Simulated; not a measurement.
# Dielectric function of HfS₂

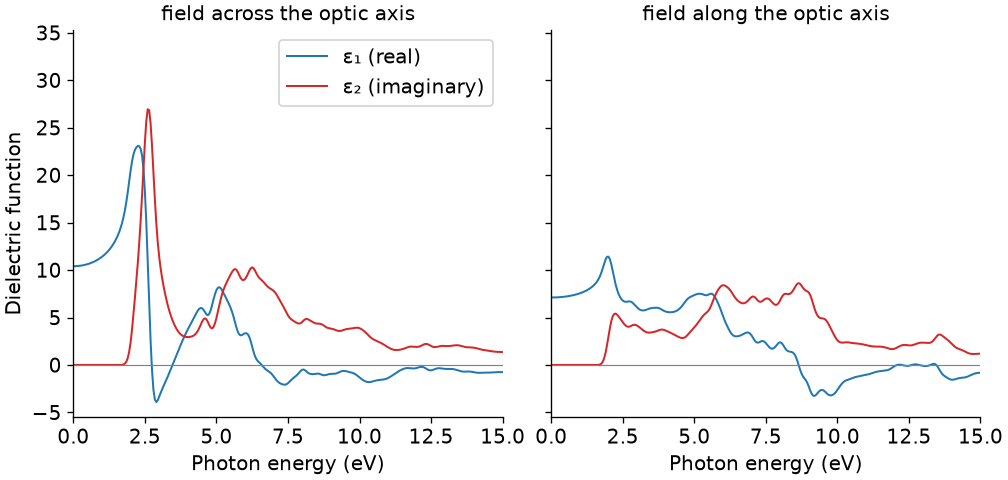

HfS₂ in the trigonal space group P3̄m1, a = 3.640 Å and c = 6.056 Å. The response was computed with PBE, from independent transitions between the bands, on a mesh of 9 × 9 × 4 k-points, with Gaussian lines of 0.25 eV full width.

The curve of ε₁ starts from ε∞ = 10.41 with the field across the optic axis, which gives a refractive index of 3.23 for light well below the gap. ε₂ is largest at 2.6 eV, where it reaches 26.9, with a further clear peak at 6.2 eV. ε₁ first turns negative at 2.7 eV. With the field along the optic axis, ε₁ starts from 7.11 (an index of 2.67). ε₂ is largest at 8.7 eV (8.62) and almost as large at 6.0 eV, with further clear peaks at 2.2 and 7.1 eV. ε₁ first turns negative at 8.6 eV. The smallest vertical gap on the mesh is 1.98 eV.

Small bumps, above all near the onset, can be left over from the k-mesh. Excitons are missing, so measured absorption is stronger near its onset. Local fields are left out too. The smallest gap of all, 1.23 eV on the mesh, is indirect; the weak absorption that sets in there needs phonons and is missing here. Two errors of the gap work against each other: PBE as a rule makes it too small, and leaving out spin–orbit coupling, which is sizeable for Hf, as a rule makes it too large.

The run (SCF and optical response, PBE, HfS2, 3 atoms, k-mesh 7×7×4, cutoff 420 eV, dense mesh 9×9×4) took 39 s on 4 threads of Arm Neoverse V2, shared host.
